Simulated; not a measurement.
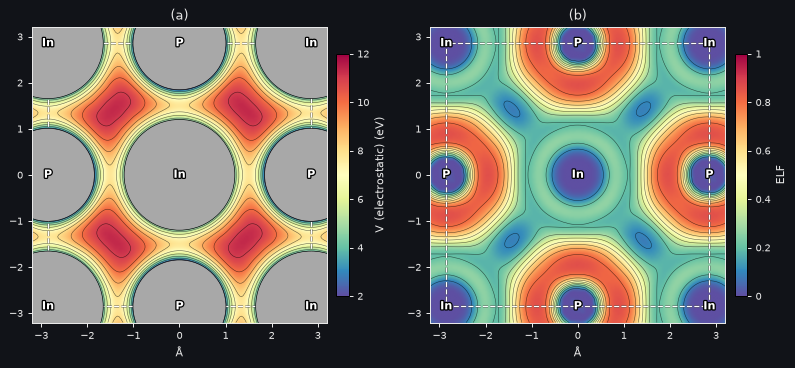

The picture shows: InP. (a) electrostatic potential energy of an electron; (b) ELF on the (001) plane of the conventional cell. Grey discs cover the atomic cores in the potential map.

Space group Fm-3m; computed pressure about −7 GPa in this cell.

Theory: DFT, r2SCAN, PAW with the program's default frozen-core files, scalar-relativistic.

Core electrons are frozen (PAW), and the valence fields are smoothed inside the atomic spheres.

```
CELL_PARAMETERS angstrom
5.71000 0.00000 0.00000
0.00000 5.71000 0.00000
0.00000 0.00000 5.71000
ATOMIC_POSITIONS crystal
In 0.00000 0.00000 0.00000
In 0.50000 0.50000 0.00000
In 0.50000 0.00000 0.50000
In 0.00000 0.50000 0.50000
P 0.50000 0.00000 0.00000
P 0.00000 0.50000 0.00000
P 0.00000 0.00000 0.50000
P 0.50000 0.50000 0.50000
```

Q: Describe what can be read from this map.

A: The section cuts through In and P sites. In–P (2.85 Å): the ELF peaks at about 0.85 in the valence shell of P, 0.9 Å from its nucleus, and drops to about 0.20 between the two atoms. Outside the cores the potential energy rises away from the atoms and is highest about 2.0 Å from the nearest atoms; its zero is arbitrary.

Cost: the run behind this (2 atoms in its input) needed 9.6 s on one thread (processor not recorded). Launch command: `dft run input.yaml --threads 1 --pin off --max-ram 2048MiB --backend cpu --events-out ev --progress --plain --runs-dir out`. The program was a development build.
